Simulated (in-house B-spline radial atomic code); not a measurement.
**Pu⁴⁺: binding energies from hole states**

Aim: the cost of two holes at once in Pu⁴⁺, against the sum of the two single holes.

Program: in-house B-spline radial atomic code version 1. Level of theory: Dirac-Hartree-Fock, average of configuration, Fermi nucleus, basis-set limit. These are calculated values, not measurements, unless marked.

## Step 1: What is computed

| Property | Result |
| --- | --- |
| element | plutonium (Z = 94) |
| charge | +4 |
| electrons | 90 |
| configuration | [Rn] 5f4 |
| Hamiltonian | Dirac-Coulomb |
| nucleus | Fermi, rms radius 5.895 fm |

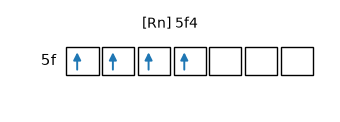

The shells outside the core, filled by Hund's rule for the drawing.

The boxes draw the filling by Hund's rule, which heavy ions in jj coupling don't follow; these runs average over all states of the configuration.

The run's settings:

```ini
Z = 94
electrons = 90.0
configuration = [Rn] 5f4
hamiltonian = dirac
method = hf
spin_polarised = False
nucleus = fermi
rms_radius = 5.8948
mass_number = 244
atomic_mass = 244.064204401
speed_of_light = 137.035999084
```

The reference is known from an earlier run: -29653.428047 hartree in all. Up to eight levels, counted from the top:

```
orbital  occupation  energy (eV)  <r> (bohr)
  5p3/2           4      -279.46      0.7424
  5d3/2           4      -171.07      0.8260
  5d5/2           6      -161.17      0.8529
  6s1/2           2      -100.13       1.402
  6p1/2           2      -76.084       1.528
  6p3/2           4      -63.706       1.721
  5f5/2     1.71429      -50.552       1.201
  5f7/2     2.28571      -49.423       1.225
```

Single holes known from earlier runs (ΔSCF): 1s 122625.6 eV, 3d3/2 4034.10 eV, 3d5/2 3836.65 eV, 4p1/2 1448.90 eV, 4f5/2 489.23 eV, 5p3/2 274.54 eV, 5d5/2 157.21 eV, 5f 47.954 eV, 6p1/2 75.159 eV.

## Step 2: The 3d3/2 and 6p1/2 holes

In configurations, a minus sign after the shell means j = l − 1/2 and a plus sign j = l + 1/2; the count of electrons follows.

The settings differ from step 1 so:

```diff
@@ -1,4 +1,4 @@
 Z = 94
-electrons = 90.0
-configuration = [Rn] 5f4
+electrons = 88.0
+configuration = 1s2 2s2 2p6 3s2 3p6 3d-3 3d+6 4s2 4p6 4d10 4f14 5s2 5p6 5d10 5f4 6s2 6p-1 6p+4
 hamiltonian = dirac
```

Results of the run (chosen fields of its result record, rounded):

```text
{
  "status": "converged",
  "iterations": 10,
  "energy [hartree]": {"total": -29501.8163144, "kinetic": 36506.8551212, "nuclear": -76165.0883156, "coulomb": 10627.291947, "exact_exchange": -470.875066949},
  "breit [hartree]": {"gaunt": 45.08029, "retardation": -4.74197, "frequency_dependence": -1.120498},
  "qed [hartree]": {"self_energy": 37.25, "uehling": -9.591367, "wichmann_kroll": 0.5234622},
  "total_with_corrections [hartree]": -29434.3786271,
  "orbitals [hartree, bohr; first row names the columns]": [
    ["name", "occ", "eps", "<r>"],
    ["1s1/2", 2.0, -4516.3829, 0.013227],
    ["2s1/2", 2.0, -863.54959, 0.054652],
    ["2p1/2", 2.0, -832.58902, 0.044164],
    ["2p3/2", 4.0, -675.95245, 0.054627],
    ["3s1/2", 2.0, -226.61495, 0.14194],
    ["3p1/2", 2.0, -212.37147, 0.13327],
    ["3p3/2", 4.0, -175.79632, 0.1518],
    ["3d3/2", 3.0, -154.17197, 0.1315],
    ["3d5/2", 6.0, -146.86967, 0.1362],
    ["4s1/2", 2.0, -62.873789, 0.30676],
    ["4p1/2", 2.0, -56.450208, 0.30465],
    ["4p3/2", 4.0, -46.504719, 0.33959],
    ["4d3/2", 4.0, -36.258256, 0.33429],
    ["4d5/2", 6.0, -34.481099, 0.34507],
    ["4f5/2", 6.0, -20.936724, 0.33084],
    ["4f7/2", 8.0, -20.524067, 0.33515],
    ["5s1/2", 2.0, -16.956872, 0.63513],
    ["5p1/2", 2.0, -14.288875, 0.65872],
    ["5p3/2", 4.0, -11.850783, 0.72963],
    ["5d3/2", 4.0, -7.7828209, 0.80361],
    ["5d5/2", 6.0, -7.4179791, 0.82959],
    ["5f5/2", 1.7143, -3.1563533, 1.0884],
    ["5f7/2", 2.2857, -3.1253297, 1.1062],
    ["6s1/2", 2.0, -4.8171665, 1.3463],
    ["6p1/2", 1.0, -3.9489535, 1.4477],
    ["6p3/2", 4.0, -3.3959206, 1.6142]
  ],
  "sum_r [bohr^k]": {"-1": 810.4448, "1": 42.15665, "2": 39.93686},
  "energy_minus_base [hartree]": 151.611733,
  "energy_minus_base_with_corrections [hartree]": 151.284253
}
```

Run time: 1.4 s. Hardware: 1 thread, shared host.

energy_minus_base is the energy less that of the reference run.

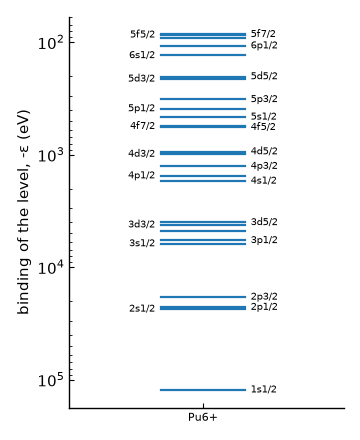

Orbital energies of this run on a logarithmic scale.

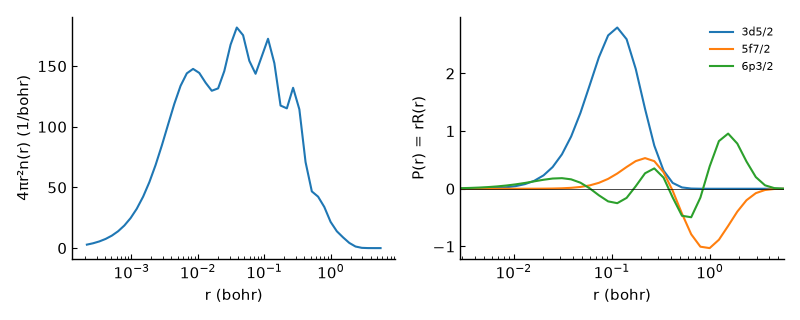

Radial density (left) and the radial functions of 3d5/2, 5f7/2, 6p3/2 (right).

Clear maxima of the radial density (full grid of the record): 0.0085, 0.039, 0.11, 0.27 bohr.

## Step 3: The 1s and 5f holes

The run's settings:

```ini
Z = 94
electrons = 88.0
configuration = 1s1 2s2 2p6 3s2 3p6 3d10 4s2 4p6 4d10 4f14 5s2 5p6 5d10 5f3 6s2 6p6
hamiltonian = dirac
method = hf
spin_polarised = False
nucleus = fermi
rms_radius = 5.8948
mass_number = 244
atomic_mass = 244.064204401
speed_of_light = 137.035999084
```

Result record:

```text
{
  "status": "converged",
  "iterations": 10,
  "energy [hartree]": {"total": -25144.5636206, "kinetic": 30491.4831768, "nuclear": -65581.4383387, "coulomb": 10351.4296883, "exact_exchange": -406.03814697},
  "breit [hartree]": {"gaunt": 24.42221, "retardation": -3.24309, "frequency_dependence": -0.6164793},
  "qed [hartree]": {"self_energy": 23.52401, "uehling": -5.854951, "wichmann_kroll": 0.3193332},
  "total_with_corrections [hartree]": -25105.9784469,
  "orbitals [hartree, bohr; first row names the columns]": [
    ["name", "occ", "eps", "<r>"],
    ["1s1/2", 1.0, -4576.1443, 0.013203],
    ["2s1/2", 2.0, -875.9254, 0.054194],
    ["2p1/2", 2.0, -850.4719, 0.043586],
    ["2p3/2", 4.0, -687.57543, 0.054077],
    ["3s1/2", 2.0, -229.21771, 0.1409],
    ["3p1/2", 2.0, -216.22587, 0.13181],
    ["3p3/2", 4.0, -178.01635, 0.15054],
    ["3d3/2", 4.0, -155.88246, 0.12963],
    ["3d5/2", 6.0, -148.20765, 0.13518],
    ["4s1/2", 2.0, -63.492292, 0.30508],
    ["4p1/2", 2.0, -57.289724, 0.30213],
    ["4p3/2", 4.0, -47.037903, 0.33755],
    ["4d3/2", 4.0, -36.66378, 0.33292],
    ["4d5/2", 6.0, -34.755946, 0.34365],
    ["4f5/2", 6.0, -20.975333, 0.33041],
    ["4f7/2", 8.0, -20.470919, 0.33563],
    ["5s1/2", 2.0, -17.183641, 0.63162],
    ["5p1/2", 2.0, -14.565336, 0.65229],
    ["5p3/2", 4.0, -12.036548, 0.72493],
    ["5d3/2", 4.0, -7.9145682, 0.79914],
    ["5d5/2", 6.0, -7.515576, 0.82468],
    ["5f5/2", 1.2857, -3.2201526, 1.0813],
    ["5f7/2", 1.7143, -3.1666483, 1.099],
    ["6s1/2", 2.0, -4.9443496, 1.3335],
    ["6p1/2", 2.0, -3.9998407, 1.4315],
    ["6p3/2", 4.0, -3.4560849, 1.5949]
  ],
  "sum_r [bohr^k]": {"-1": 697.7837, "1": 42.32412, "2": 40.19357},
  "energy_minus_base [hartree]": 4508.86443,
  "energy_minus_base_with_corrections [hartree]": 4479.68443
}
```

It took 1.3 s on 1 thread, shared host.

## Step 4: The 3d5/2 and 5d5/2 holes

The run's settings:

```ini
Z = 94
electrons = 88.0
configuration = 1s2 2s2 2p6 3s2 3p6 3d-4 3d+5 4s2 4p6 4d10 4f14 5s2 5p6 5d-4 5d+5 5f4 6s2 6p6
hamiltonian = dirac
method = hf
spin_polarised = False
nucleus = fermi
rms_radius = 5.8948
mass_number = 244
atomic_mass = 244.064204401
speed_of_light = 137.035999084
```

Result record:

```text
{
  "status": "converged",
  "iterations": 12,
  "energy [hartree]": {"total": -29505.7814281, "kinetic": 36528.1556643, "nuclear": -76173.1827189, "coulomb": 10609.5339072, "exact_exchange": -470.288280865},
  "breit [hartree]": {"gaunt": 45.20233, "retardation": -4.743741, "frequency_dependence": -1.114821},
  "qed [hartree]": {"self_energy": 37.23412, "uehling": -9.591702, "wichmann_kroll": 0.523486},
  "total_with_corrections [hartree]": -29438.2340067,
  "orbitals [hartree, bohr; first row names the columns]": [
    ["name", "occ", "eps", "<r>"],
    ["1s1/2", 2.0, -4516.3097, 0.013227],
    ["2s1/2", 2.0, -863.58873, 0.054656],
    ["2p1/2", 2.0, -832.83968, 0.044184],
    ["2p3/2", 4.0, -675.82797, 0.054622],
    ["3s1/2", 2.0, -226.83845, 0.14196],
    ["3p1/2", 2.0, -213.05108, 0.13325],
    ["3p3/2", 4.0, -175.83626, 0.15187],
    ["3d3/2", 4.0, -154.47795, 0.13079],
    ["3d5/2", 5.0, -146.3186, 0.13857],
    ["4s1/2", 2.0, -63.150434, 0.30678],
    ["4p1/2", 2.0, -56.769004, 0.30454],
    ["4p3/2", 4.0, -46.763566, 0.33965],
    ["4d3/2", 4.0, -36.610072, 0.33454],
    ["4d5/2", 6.0, -34.699218, 0.3454],
    ["4f5/2", 6.0, -21.311232, 0.32992],
    ["4f7/2", 8.0, -20.742275, 0.33558],
    ["5s1/2", 2.0, -17.1775, 0.63337],
    ["5p1/2", 2.0, -14.542685, 0.65555],
    ["5p3/2", 4.0, -12.003543, 0.72695],
    ["5d3/2", 4.0, -8.0013, 0.79911],
    ["5d5/2", 5.0, -8.3014791, 0.82184],
    ["5f5/2", 1.7143, -3.3199971, 1.0624],
    ["5f7/2", 2.2857, -3.2210855, 1.087],
    ["6s1/2", 2.0, -4.9560371, 1.3333],
    ["6p1/2", 2.0, -4.004046, 1.4324],
    ["6p3/2", 4.0, -3.4608385, 1.5947]
  ],
  "sum_r [bohr^k]": {"-1": 810.5309, "1": 42.48004, "2": 40.68366},
  "energy_minus_base [hartree]": 147.646619,
  "energy_minus_base_with_corrections [hartree]": 147.428873
}
```

It took 1.6 s on 1 thread, shared host.

## Step 5: The 4p1/2 and 5f holes

The run's settings:

```ini
Z = 94
electrons = 88.0
configuration = 1s2 2s2 2p6 3s2 3p6 3d10 4s2 4p-1 4p+4 4d10 4f14 5s2 5p6 5d10 5f3 6s2 6p6
hamiltonian = dirac
method = hf
spin_polarised = False
nucleus = fermi
rms_radius = 5.8948
mass_number = 244
atomic_mass = 244.064204401
speed_of_light = 137.035999084
```

Result record:

```text
{
  "status": "converged",
  "iterations": 10,
  "energy [hartree]": {"total": -29597.6990829, "kinetic": 36579.7764414, "nuclear": -76393.1433027, "coulomb": 10690.8243155, "exact_exchange": -475.156537059},
  "breit [hartree]": {"gaunt": 45.27644, "retardation": -4.764483, "frequency_dependence": -1.12262},
  "qed [hartree]": {"self_energy": 37.20383, "uehling": -9.580597, "wichmann_kroll": 0.5228006},
  "total_with_corrections [hartree]": -29530.1261,
  "orbitals [hartree, bohr; first row names the columns]": [
    ["name", "occ", "eps", "<r>"],
    ["1s1/2", 2.0, -4513.674, 0.013226],
    ["2s1/2", 2.0, -860.66528, 0.054669],
    ["2p1/2", 2.0, -829.74874, 0.044194],
    ["2p3/2", 4.0, -673.01652, 0.054651],
    ["3s1/2", 2.0, -225.11836, 0.1423],
    ["3p1/2", 2.0, -210.98248, 0.13377],
    ["3p3/2", 4.0, -174.38324, 0.15232],
    ["3d3/2", 4.0, -152.35575, 0.13137],
    ["3d5/2", 6.0, -145.07888, 0.13688],
    ["4s1/2", 2.0, -62.425396, 0.30809],
    ["4p1/2", 1.0, -56.330547, 0.30725],
    ["4p3/2", 4.0, -46.312178, 0.34121],
    ["4d3/2", 4.0, -35.924879, 0.33715],
    ["4d5/2", 6.0, -34.319602, 0.34728],
    ["4f5/2", 6.0, -20.814247, 0.33371],
    ["4f7/2", 8.0, -20.407558, 0.33863],
    ["5s1/2", 2.0, -17.040669, 0.63601],
    ["5p1/2", 2.0, -14.349665, 0.65828],
    ["5p3/2", 4.0, -11.932078, 0.73028],
    ["5d3/2", 4.0, -7.8538059, 0.80505],
    ["5d5/2", 6.0, -7.4801264, 0.82952],
    ["5f5/2", 1.2857, -3.2449486, 1.0798],
    ["5f7/2", 1.7143, -3.1945316, 1.0963],
    ["6s1/2", 2.0, -4.9185406, 1.3404],
    ["6p1/2", 2.0, -3.9613032, 1.4437],
    ["6p3/2", 4.0, -3.438041, 1.6036]
  ],
  "sum_r [bohr^k]": {"-1": 812.8707, "1": 42.34012, "2": 40.56695},
  "energy_minus_base [hartree]": 55.7289641,
  "energy_minus_base_with_corrections [hartree]": 55.53678
}
```

Run time: 1.4 s. Hardware: 1 thread, shared host.

## Step 6: The 4f5/2 and 5p3/2 holes

The run's settings:

```ini
Z = 94
electrons = 88.0
configuration = 1s2 2s2 2p6 3s2 3p6 3d10 4s2 4p6 4d10 4f-5 4f+8 5s2 5p-2 5p+3 5d10 5f4 6s2 6p6
hamiltonian = dirac
method = hf
spin_polarised = False
nucleus = fermi
rms_radius = 5.8948
mass_number = 244
atomic_mass = 244.064204401
speed_of_light = 137.035999084
```

Result record:

```text
{
  "status": "converged",
  "iterations": 10,
  "energy [hartree]": {"total": -29624.4034673, "kinetic": 36638.8664224, "nuclear": -76471.2247039, "coulomb": 10683.6196064, "exact_exchange": -475.664792185},
  "breit [hartree]": {"gaunt": 45.45682, "retardation": -4.782848, "frequency_dependence": -1.114634},
  "qed [hartree]": {"self_energy": 37.22415, "uehling": -9.587534, "wichmann_kroll": 0.5232547},
  "total_with_corrections [hartree]": -29556.6467257,
  "orbitals [hartree, bohr; first row names the columns]": [
    ["name", "occ", "eps", "<r>"],
    ["1s1/2", 2.0, -4513.0405, 0.013227],
    ["2s1/2", 2.0, -860.46353, 0.054678],
    ["2p1/2", 2.0, -829.56121, 0.044196],
    ["2p3/2", 4.0, -672.802, 0.054665],
    ["3s1/2", 2.0, -225.21849, 0.14234],
    ["3p1/2", 2.0, -211.14755, 0.13366],
    ["3p3/2", 4.0, -174.48119, 0.1524],
    ["3d3/2", 4.0, -152.3919, 0.13139],
    ["3d5/2", 6.0, -145.16933, 0.13695],
    ["4s1/2", 2.0, -62.814698, 0.30806],
    ["4p1/2", 2.0, -56.355862, 0.30605],
    ["4p3/2", 4.0, -46.528238, 0.34155],
    ["4d3/2", 4.0, -36.206416, 0.33695],
    ["4d5/2", 6.0, -34.50515, 0.34728],
    ["4f5/2", 5.0, -21.041563, 0.3334],
    ["4f7/2", 8.0, -20.602748, 0.3385],
    ["5s1/2", 2.0, -17.105849, 0.63437],
    ["5p1/2", 2.0, -14.511338, 0.65707],
    ["5p3/2", 3.0, -12.064397, 0.73307],
    ["5d3/2", 4.0, -7.9791131, 0.80168],
    ["5d5/2", 6.0, -7.5499954, 0.8272],
    ["5f5/2", 1.7143, -3.3140228, 1.0668],
    ["5f7/2", 2.2857, -3.2590655, 1.0825],
    ["6s1/2", 2.0, -4.9576864, 1.3337],
    ["6p1/2", 2.0, -4.0031719, 1.4332],
    ["6p3/2", 4.0, -3.4582778, 1.5915]
  ],
  "sum_r [bohr^k]": {"-1": 813.7014, "1": 42.50752, "2": 40.89349},
  "energy_minus_base [hartree]": 29.0245797,
  "energy_minus_base_with_corrections [hartree]": 29.0161543
}
```

Run time: 1.4 s. Hardware: 1 thread, shared host.

## Step 7: Binding energies

| two holes | ΔSCF (eV) | less the two single holes (eV) |
| --- | --- | --- |
| 3d3/2 and 6p1/2 | 4125.57 | 16.31 |
| 1s and 5f | 122692.5 | 18.91 |
| 3d5/2 and 5d5/2 | 4017.67 | 23.80 |
| 4p1/2 and 5f | 1516.46 | 19.61 |
| 4f5/2 and 5p3/2 | 789.80 | 26.03 |

Two holes cost more than the sum of each, because the second electron leaves a more charged ion. The excess runs from 16.3 eV (3d3/2 and 6p1/2) to 26.0 eV (4f5/2 and 5p3/2); it tends to be largest where both holes are compact. Two partly filled shells share a symmetry and can mix in the average, which may lower the energy, in these hole states: 3d5/2 and 5d5/2; 4f5/2 and 5p3/2; 4f5/2. Values are for the free ion, measured from the vacuum level.
